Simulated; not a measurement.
# How the lattice of Ti₃InC takes up heat

Ti₃InC (space group Pm3̄m, No. 221), with a = 4.198 Å. The phonons behind the curve were computed with PBEsol by density-functional perturbation theory on 4 × 4 × 4 wavevectors (a plane-wave cutoff of 420 eV and 8 × 8 × 8 k-points), at the computed lattice constants.

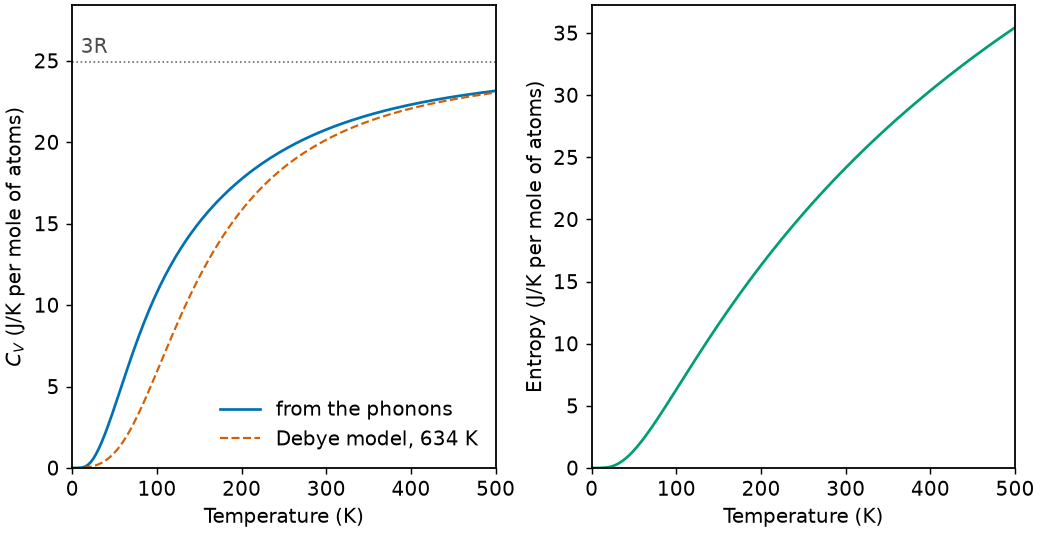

At 300 K the heat capacity is 20.8 J/K per mole of atoms, 83 % of the classical 3R = 24.9. It passes half of the classical value at 117 K. The highest phonon frequency is 662 cm⁻¹, which corresponds to 952 K: far below that temperature the stiffest modes are hardly excited. The dashed line is a Debye model with 634 K, taken from the second moment of the spectrum. It departs most near 94 K, where it is 4.9 J/K lower than the sum over the computed modes. The vibrational entropy at 300 K is 24.1 J/K per mole of atoms. The calculation is harmonic and at constant volume, so a measured heat capacity at constant pressure lies somewhat higher at high temperature.

Whether Ti₃InC takes this structure at room conditions isn't tested here.

Run time: 21 min on 4 threads of Arm Neoverse V1, shared host (DFPT phonons, PBEsol, Ti3InC, 5 atoms, k-mesh 8×8×8, cutoff 420 eV, q-mesh 4×4×4).
